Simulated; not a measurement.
## Run report: Cd2S2O7, nudged elastic band (part 1 of 3)

The run: nudged elastic band of Cd2S2O7 (defect cell, 11 atoms in the cell). Method and program: DFT with PBE, PAW plane waves, no spin polarisation.

The structure derives from an entry of the Crystallography Open Database. Figures and captions count atoms from 1; the log counts them from 0 in places.

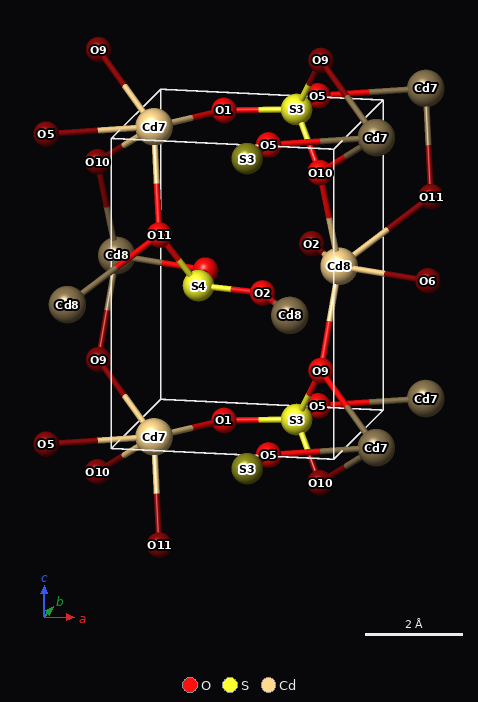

Fig. 1: The starting structure (ball-and-stick view of the cell of the calculation, seen slightly off an axis; neighbours outside the cell are drawn fainter; atoms are numbered from 1 in the order of the input).

## The input
```yaml
crystal:
  lattice:
    - [4.728831, 0.0, 0.0]
    - [0.0, 4.749868, 0.0]
    - [0.0, 0.0, 6.600555]
  atoms:
    - { symbol: O, position: [0.35753916, 0.67290553, -0.00378081] }
    - { symbol: O, position: [0.64364304, 0.16316826, 0.49797163] }
    - { symbol: S, position: [0.67030459, 0.73165362, 0.00067983] }
    - { symbol: S, position: [0.34055731, 0.23120074, 0.50054162] }
    - { symbol: O, position: [0.69788271, 0.04144058, -0.00324533] }
    - { symbol: O, position: [0.30321865, 0.54292614, 0.49991289] }
    - { symbol: Cd, position: [0.13643163, 0.24950374, 0.00259724] }
    - { symbol: Cd, position: [0.85786191, 0.74991369, 0.49852467] }
    - { symbol: O, position: [0.80919767, 0.60156863, 0.18414082] }
    - { symbol: O, position: [0.80361864, 0.60256823, 0.82221375] }
    - { symbol: O, position: [0.19298721, 0.10258056, 0.67889986] }
kpoints:
  mp_grid: { grid: [3, 3, 2] }
magnetization:
  spin_polarized: false
scf:
  occupations: { method: fermi_dirac, width: 0.05 }
hamiltonian:
  pseudopotentials: { kind: paw }
  xc: pbe
basis:
  ecutwfc: 420
neb:
  images: 3
  relax_end_points: true
  climbing: true
  f_tol: 0.05
  max_iterations: 40
  order_check: false
  final_atoms:
    - { symbol: O, position: [0.35753916, 0.67290553, -0.00378081] }
    - { symbol: O, position: [0.19050482, 0.10419541, 0.31760247] }
    - { symbol: S, position: [0.67030459, 0.73165362, 0.00067983] }
    - { symbol: S, position: [0.34055731, 0.23120074, 0.50054162] }
    - { symbol: O, position: [0.69788271, 0.04144058, -0.00324533] }
    - { symbol: O, position: [0.30321865, 0.54292614, 0.49991289] }
    - { symbol: Cd, position: [0.13643163, 0.24950374, 0.00259724] }
    - { symbol: Cd, position: [0.85786191, 0.74991369, 0.49852467] }
    - { symbol: O, position: [0.80919767, 0.60156863, 0.18414082] }
    - { symbol: O, position: [0.80361864, 0.60256823, 0.82221375] }
    - { symbol: O, position: [0.19298721, 0.10258056, 0.67889986] }
```

Command:
```bash
dft run input.yaml --threads 4 --pin off --max-ram 8192MiB --backend cpu --events-out ev --progress --plain --runs-dir out
```

## Log
```
Warning: neb: disabling space-group detection — the band's intermediate images generally break the endpoint symmetry, so no spatial operation reduces the k-mesh or symmetrises the density, except that a semilocal band can use its path's symmetry ahead of convergence; time reversal is kept, so that k and −k are solved as one point where they differ and the mesh holds both, and exact exchange and, on two spinor components, a DFT+U term hold to it where the run has them: on two components no moment then forms, and a state that bears one, which a typed moment (crystal.atoms[].spin; refused beside efield: under a hybrid functional) reaches, can lie lower, under hf by electronvolts; crystal.symmetry.detect: false (a key that needs symmetry detection or time reversal refuses this as the deck is read) with time_reversal: false beside it drops time reversal too
Engine: dft, x86_64-unknown-linux-gnu
Pseudopotentials: kind: paw
Pseudopotential: O, paw, valence charge 6, recommended cutoff 420 eV (normal), O.paw
Pseudopotential: S, paw, valence charge 6, recommended cutoff 420 eV (normal), S.paw
Pseudopotential: Cd, paw, valence charge 20, recommended cutoff 420 eV (normal), Cd.paw
Functional definition: PBE
  parameter kappa = 0.804
  parameter beta = 0.06672455060314922
  exchange = pbe_x(kappa = kappa, mu = beta*pi^2/3)
  correlation = pbe_c(beta = beta)
parallel-image band execution: 3 concurrent image workers
NEB image 0
Crystal: 11 atoms, lattice volume = 148.257 Å³
Basis set: ecut = 420 eV, 2895 PW (Γ), exchange–correlation on 64×64×90 points (8 copies of the dense FFT grid, shifted against one another)
Bands: 58, of which v1, the nominal top of the filled ones, is band 47 counted from 1 (46 counted from 0)
Symmetry: 1 space group operations
k-points: 10 of 18 (time reversal used)
Non-local potential: O, projectors of the file, l = 0: 2, l = 1: 2, l = 2: 1
Non-local potential: S, projectors of the file, l = 0: 2, l = 1: 2, l = 2: 2
Non-local potential: Cd, projectors of the file, l = 0: 3, l = 1: 2, l = 2: 2, l = 3: 1
PAW form: soft (Blöchl's): semilocal exchange-correlation on the pseudo side does not see the compensation charge
PAW one-centre angular grid: O, 110 points (default); XC on 64 Gauss nodes
PAW one-centre angular grid: S, 110 points (default); XC on 64 Gauss nodes
PAW one-centre angular grid: Cd, 590 points (default); XC on 64 Gauss nodes
Initial density: superposition of atomic densities (neutral atoms: chi_scale 0, normalization atom), corrected by the library's trained network
Initial wavefunctions: pseudopotential atomic-orbital guess
Functional: x = pbe(κ = 0.804, μ = 0.2195149727645171), c = pbe(β = 0.06672455060314922)
SCF iter   1: F=—  HF=-22280.648387 eV  |F-HF|=—  |Δ(HF+E_count)|=         —  Δρ=3.15e-3  dr2=9.91e-3  ethr=1.77e-3  ⟨swp⟩=6.0  Hψ=2541  notcnv=0  defer=1
preconditioner: auto → Resta (q_TF=auto, 2.529 Å⁻¹)  ε∞=4.2  [insulator: Δε(μ)=1.349 eV  Ē_g=15.010 eV  σ=0.050 eV  W_gap=1.00  n_scr=36 (ndim 8)  ℏωp=26.9 eV  f_vac=0.095  D(μ)=0.00/eV (n_scr^D=0)  ε∞_Penn≈4.2]
SCF iter   2: F=—  HF=-22280.641568 eV  |F-HF|=—  |Δ(HF+E_count)|=   6.82e-3  Δρ=1.59e-3  dr2=1.92e-3  ethr=1.05e-5  ⟨swp⟩=2.2  Hψ=1049  notcnv=0  defer=26
SCF iter   3: F=—  HF=-22280.647413 eV  |F-HF|=—  |Δ(HF+E_count)|=   5.84e-3  Δρ=6.45e-4  dr2=5.02e-4  ethr=2.05e-6  ⟨swp⟩=2.0  Hψ=904  notcnv=0  defer=26
SCF iter   4: F=—  HF=-22280.647721 eV  |F-HF|=—  |Δ(HF+E_count)|=   3.09e-4  Δρ=1.79e-4  dr2=4.66e-5  ethr=5.34e-7  ⟨swp⟩=2.0  Hψ=854  notcnv=0  defer=26
SCF iter   5: F=—  HF=-22280.647592 eV  |F-HF|=—  |Δ(HF+E_count)|=   1.30e-4  Δρ=6.60e-5  dr2=8.03e-6  ethr=4.96e-8  ⟨swp⟩=2.0  Hψ=855  notcnv=0  defer=26
SCF iter   6: F=—  HF=-22280.647598 eV  |F-HF|=—  |Δ(HF+E_count)|=   6.61e-6  Δρ=3.83e-5  dr2=1.75e-6  ethr=8.54e-9  ⟨swp⟩=2.0  Hψ=879  notcnv=0  defer=26
SCF iter   7: F=—  HF=-22280.647599 eV  |F-HF|=—  |Δ(HF+E_count)|=   3.29e-7  Δρ=1.42e-5  dr2=2.61e-7  ethr=1.86e-9  ⟨swp⟩=2.0  Hψ=910  notcnv=0  defer=26
SCF iter   8: F=-22280.647599 eV  HF=-22280.647599 eV  |F-HF|=2.03e-8  |Δ(HF+E_count)|=   1.34e-7  Δρ=4.09e-6  dr2=2.44e-8  ethr=1.06e-10  ⟨swp⟩=4.6  Hψ=1880  notcnv=0
SCF 1 converged in 8 iterations: F = -22280.647599 eV  dr2 = 2.44e-8
  greatest PAW one-centre occupation: 1.000 electrons in one spin orbital (limit 2), on the Cd atom at site 7 (counted from 0), in its partial waves of l = 1
NSCF: frozen V_eff on 10 k-points
NEB image 4
SCF iter   1: F=—  HF=-22281.108275 eV  |F-HF|=—  |Δ(HF+E_count)|=         —  Δρ=2.94e-3  dr2=8.23e-3  ethr=1.77e-3  ⟨swp⟩=6.0  Hψ=2551  notcnv=0  defer=4
preconditioner: auto → Resta (q_TF=auto, 2.529 Å⁻¹)  ε∞=4.2  [insulator: Δε(μ)=2.576 eV  Ē_g=14.978 eV  σ=0.050 eV  W_gap=1.00  n_scr=36 (ndim 8)  ℏωp=26.9 eV  f_vac=0.103  D(μ)=0.00/eV (n_scr^D=0)  ε∞_Penn≈4.2]
SCF iter   2: F=—  HF=-22281.102240 eV  |F-HF|=—  |Δ(HF+E_count)|=   6.04e-3  Δρ=1.47e-3  dr2=1.86e-3  ethr=8.75e-6  ⟨swp⟩=2.0  Hψ=1040  notcnv=0  defer=25
SCF iter   3: F=—  HF=-22281.107901 eV  |F-HF|=—  |Δ(HF+E_count)|=   5.66e-3  Δρ=5.99e-4  dr2=5.08e-4  ethr=1.98e-6  ⟨swp⟩=2.0  Hψ=912  notcnv=0  defer=25
SCF iter   4: F=—  HF=-22281.108111 eV  |F-HF|=—  |Δ(HF+E_count)|=   2.10e-4  Δρ=1.68e-4  dr2=5.22e-5  ethr=5.40e-7  ⟨swp⟩=2.0  Hψ=861  notcnv=0  defer=25
SCF iter   5: F=—  HF=-22281.107863 eV  |F-HF|=—  |Δ(HF+E_count)|=   2.48e-4  Δρ=8.43e-5  dr2=1.24e-5  ethr=5.56e-8  ⟨swp⟩=2.0  Hψ=904  notcnv=0  defer=25
SCF iter   6: F=—  HF=-22281.107869 eV  |F-HF|=—  |Δ(HF+E_count)|=   5.51e-6  Δρ=5.21e-5  dr2=3.42e-6  ethr=1.32e-8  ⟨swp⟩=2.0  Hψ=889  notcnv=0  defer=25
SCF iter   7: F=—  HF=-22281.107869 eV  |F-HF|=—  |Δ(HF+E_count)|=   2.43e-8  Δρ=1.56e-5  dr2=3.02e-7  ethr=3.64e-9  ⟨swp⟩=2.0  Hψ=904  notcnv=0  defer=25
SCF iter   8: F=-22281.107869 eV  HF=-22281.107869 eV  |F-HF|=5.51e-9  |Δ(HF+E_count)|=   3.15e-7  Δρ=5.61e-6  dr2=4.61e-8  ethr=1.06e-10  ⟨swp⟩=4.9  Hψ=1986  notcnv=0
SCF 2 converged in 8 iterations: F = -22281.107869 eV  dr2 = 4.61e-8
[... from here on the iterations of each SCF are left out, up to the last one ...]
NSCF: frozen V_eff on 10 k-points
NEB end point (image 0): max|allowed force component| = 3.940e0 eV/Å (the criterion of neb.relax_end_points is 1.000e-2)
NEB end point (image 4): max|allowed force component| = 3.220e0 eV/Å (the criterion of neb.relax_end_points is 1.000e-2)
NEB image 0, for its relaxation
Initial density: handed on by an earlier stage of this run
Initial wavefunctions: those handed on with the density
preconditioner: auto → Resta (q_TF=auto, 2.529 Å⁻¹)  ε∞=4.2  [insulator: Δε(μ)=1.306 eV  Ē_g=15.002 eV  σ=0.050 eV  W_gap=1.00  n_scr=36 (ndim 8)  ℏωp=26.9 eV  f_vac=0.094  D(μ)=0.00/eV (n_scr^D=0)  ε∞_Penn≈4.2]
SCF 3 converged in 3 iterations: F = -22280.647599 eV  dr2 = 7.31e-9
NEB image 0, for its relaxation
preconditioner: auto → Resta (q_TF=auto, 2.529 Å⁻¹)  ε∞=4.3  [insulator: Δε(μ)=1.523 eV  Ē_g=14.923 eV  σ=0.050 eV  W_gap=1.00  n_scr=36 (ndim 8)  ℏωp=26.9 eV  f_vac=0.092  D(μ)=0.00/eV (n_scr^D=0)  ε∞_Penn≈4.3]
SCF 4 converged in 10 iterations: F = -22281.055197 eV  dr2 = 3.23e-8
NEB image 0, for its relaxation
preconditioner: auto → Resta (q_TF=auto, 2.529 Å⁻¹)  ε∞=4.3  [insulator: Δε(μ)=1.850 eV  Ē_g=14.716 eV  σ=0.050 eV  W_gap=1.00  n_scr=36 (ndim 8)  ℏωp=26.9 eV  f_vac=0.089  D(μ)=0.00/eV (n_scr^D=0)  ε∞_Penn≈4.3]
SCF 5 converged in 9 iterations: F = -22281.198504 eV  dr2 = 6.17e-8
NEB image 0, for its relaxation
preconditioner: auto → Resta (q_TF=auto, 2.529 Å⁻¹)  ε∞=4.4  [insulator: Δε(μ)=1.958 eV  Ē_g=14.699 eV  σ=0.050 eV  W_gap=1.00  n_scr=36 (ndim 8)  ℏωp=26.9 eV  f_vac=0.091  D(μ)=0.00/eV (n_scr^D=0)  ε∞_Penn≈4.4]
SCF 6 converged in 8 iterations: F = -22281.220550 eV  dr2 = 7.37e-8
NEB image 0, for its relaxation
preconditioner: auto → Resta (q_TF=auto, 2.529 Å⁻¹)  ε∞=4.3  [insulator: Δε(μ)=2.115 eV  Ē_g=14.717 eV  σ=0.050 eV  W_gap=1.00  n_scr=36 (ndim 8)  ℏωp=26.9 eV  f_vac=0.092  D(μ)=0.00/eV (n_scr^D=0)  ε∞_Penn≈4.3]
SCF 7 converged in 8 iterations: F = -22281.236603 eV  dr2 = 8.92e-8
NEB image 0, for its relaxation
preconditioner: auto → Resta (q_TF=auto, 2.529 Å⁻¹)  ε∞=4.4  [insulator: Δε(μ)=2.128 eV  Ē_g=14.715 eV  σ=0.050 eV  W_gap=1.00  n_scr=36 (ndim 8)  ℏωp=26.9 eV  f_vac=0.092  D(μ)=0.00/eV (n_scr^D=0)  ε∞_Penn≈4.4]
SCF 8 converged in 8 iterations: F = -22281.239726 eV  dr2 = 7.76e-8
NEB image 0, for its relaxation
preconditioner: auto → Resta (q_TF=auto, 2.529 Å⁻¹)  ε∞=4.4  [insulator: Δε(μ)=2.064 eV  Ē_g=14.707 eV  σ=0.050 eV  W_gap=1.00  n_scr=36 (ndim 8)  ℏωp=26.9 eV  f_vac=0.093  D(μ)=0.00/eV (n_scr^D=0)  ε∞_Penn≈4.4]
SCF 9 converged in 8 iterations: F = -22281.243693 eV  dr2 = 3.46e-8
NEB image 0, for its relaxation
preconditioner: auto → Resta (q_TF=auto, 2.529 Å⁻¹)  ε∞=4.4  [insulator: Δε(μ)=2.065 eV  Ē_g=14.712 eV  σ=0.050 eV  W_gap=1.00  n_scr=36 (ndim 8)  ℏωp=26.9 eV  f_vac=0.093  D(μ)=0.00/eV (n_scr^D=0)  ε∞_Penn≈4.4]
SCF 10 converged in 7 iterations: F = -22281.244130 eV  dr2 = 4.22e-8
NEB image 0, for its relaxation
preconditioner: auto → Resta (q_TF=auto, 2.529 Å⁻¹)  ε∞=4.4  [insulator: Δε(μ)=2.044 eV  Ē_g=14.709 eV  σ=0.050 eV  W_gap=1.00  n_scr=36 (ndim 8)  ℏωp=26.9 eV  f_vac=0.093  D(μ)=0.00/eV (n_scr^D=0)  ε∞_Penn≈4.4]
SCF 11 converged in 7 iterations: F = -22281.244190 eV  dr2 = 2.19e-8
NEB image 0, for its relaxation
preconditioner: auto → Resta (q_TF=auto, 2.529 Å⁻¹)  ε∞=4.4  [insulator: Δε(μ)=2.063 eV  Ē_g=14.711 eV  σ=0.050 eV  W_gap=1.00  n_scr=36 (ndim 8)  ℏωp=26.9 eV  f_vac=0.093  D(μ)=0.00/eV (n_scr^D=0)  ε∞_Penn≈4.4]
SCF 12 converged in 7 iterations: F = -22281.244266 eV  dr2 = 6.96e-9
NEB image 0, for its relaxation
preconditioner: auto → Resta (q_TF=auto, 2.529 Å⁻¹)  ε∞=4.4  [insulator: Δε(μ)=2.061 eV  Ē_g=14.710 eV  σ=0.050 eV  W_gap=1.00  n_scr=36 (ndim 8)  ℏωp=26.9 eV  f_vac=0.093  D(μ)=0.00/eV (n_scr^D=0)  ε∞_Penn≈4.4]
SCF 13 converged in 5 iterations: F = -22281.244273 eV  dr2 = 3.14e-8
NEB image 0
preconditioner: auto → Resta (q_TF=auto, 2.529 Å⁻¹)  ε∞=4.4  [insulator: Δε(μ)=2.060 eV  Ē_g=14.710 eV  σ=0.050 eV  W_gap=1.00  n_scr=36 (ndim 8)  ℏωp=26.9 eV  f_vac=0.093  D(μ)=0.00/eV (n_scr^D=0)  ε∞_Penn≈4.4]
SCF 14 converged in 3 iterations: F = -22281.244273 eV  dr2 = 6.09e-9
NSCF: frozen V_eff on 10 k-points
NEB end point (image 0): relaxed in 80 SCF iterations, 0.596675 eV lower, largest move of an atom 0.297 Å; not tested for a saddle point
NEB image 4, for its relaxation
preconditioner: auto → Resta (q_TF=auto, 2.529 Å⁻¹)  ε∞=4.2  [insulator: Δε(μ)=2.559 eV  Ē_g=14.972 eV  σ=0.050 eV  W_gap=1.00  n_scr=36 (ndim 8)  ℏωp=26.9 eV  f_vac=0.101  D(μ)=0.00/eV (n_scr^D=0)  ε∞_Penn≈4.2]
SCF 15 converged in 3 iterations: F = -22281.107869 eV  dr2 = 8.02e-9
NEB image 4, for its relaxation
preconditioner: auto → Resta (q_TF=auto, 2.529 Å⁻¹)  ε∞=4.3  [insulator: Δε(μ)=2.925 eV  Ē_g=14.914 eV  σ=0.050 eV  W_gap=1.00  n_scr=36 (ndim 8)  ℏωp=26.9 eV  f_vac=0.100  D(μ)=0.00/eV (n_scr^D=0)  ε∞_Penn≈4.3]
SCF 16 converged in 9 iterations: F = -22281.357643 eV  dr2 = 4.10e-8
NEB image 4, for its relaxation
preconditioner: auto → Resta (q_TF=auto, 2.529 Å⁻¹)  ε∞=4.3  [insulator: Δε(μ)=3.244 eV  Ē_g=14.771 eV  σ=0.050 eV  W_gap=1.00  n_scr=36 (ndim 8)  ℏωp=26.9 eV  f_vac=0.101  D(μ)=0.00/eV (n_scr^D=0)  ε∞_Penn≈4.3]
SCF 17 converged in 9 iterations: F = -22281.449301 eV  dr2 = 5.75e-8
NEB image 4, for its relaxation
preconditioner: auto → Resta (q_TF=auto, 2.529 Å⁻¹)  ε∞=4.3  [insulator: Δε(μ)=3.298 eV  Ē_g=14.738 eV  σ=0.050 eV  W_gap=1.00  n_scr=36 (ndim 8)  ℏωp=26.9 eV  f_vac=0.099  D(μ)=0.00/eV (n_scr^D=0)  ε∞_Penn≈4.3]
SCF 18 converged in 9 iterations: F = -22281.456905 eV  dr2 = 3.93e-8
NEB image 4, for its relaxation
preconditioner: auto → Resta (q_TF=auto, 2.529 Å⁻¹)  ε∞=4.3  [insulator: Δε(μ)=3.317 eV  Ē_g=14.755 eV  σ=0.050 eV  W_gap=1.00  n_scr=36 (ndim 8)  ℏωp=26.9 eV  f_vac=0.101  D(μ)=0.00/eV (n_scr^D=0)  ε∞_Penn≈4.3]
SCF 19 converged in 8 iterations: F = -22281.465919 eV  dr2 = 4.91e-8
NEB image 4, for its relaxation
preconditioner: auto → Resta (q_TF=auto, 2.529 Å⁻¹)  ε∞=4.3  [insulator: Δε(μ)=3.305 eV  Ē_g=14.752 eV  σ=0.050 eV  W_gap=1.00  n_scr=36 (ndim 8)  ℏωp=26.9 eV  f_vac=0.100  D(μ)=0.00/eV (n_scr^D=0)  ε∞_Penn≈4.3]
SCF 20 converged in 7 iterations: F = -22281.466239 eV  dr2 = 2.36e-8
NEB image 4, for its relaxation
preconditioner: auto → Resta (q_TF=auto, 2.529 Å⁻¹)  ε∞=4.3  [insulator: Δε(μ)=3.293 eV  Ē_g=14.746 eV  σ=0.050 eV  W_gap=1.00  n_scr=36 (ndim 8)  ℏωp=26.9 eV  f_vac=0.100  D(μ)=0.00/eV (n_scr^D=0)  ε∞_Penn≈4.3]
SCF 21 converged in 7 iterations: F = -22281.466308 eV  dr2 = 1.70e-8
NEB image 4, for its relaxation
preconditioner: auto → Resta (q_TF=auto, 2.529 Å⁻¹)  ε∞=4.3  [insulator: Δε(μ)=3.307 eV  Ē_g=14.752 eV  σ=0.050 eV  W_gap=1.00  n_scr=36 (ndim 8)  ℏωp=26.9 eV  f_vac=0.100  D(μ)=0.00/eV (n_scr^D=0)  ε∞_Penn≈4.3]
SCF 22 converged in 6 iterations: F = -22281.466480 eV  dr2 = 2.26e-8
```

Run time: the run behind this (11 atoms in its input) took 4 min (wall time) on 4 threads of Intel Xeon 6975P-C (Granite Rapids), with a peak memory of 0.8 GiB. The host was shared, so the time is rough. The program was a development build.
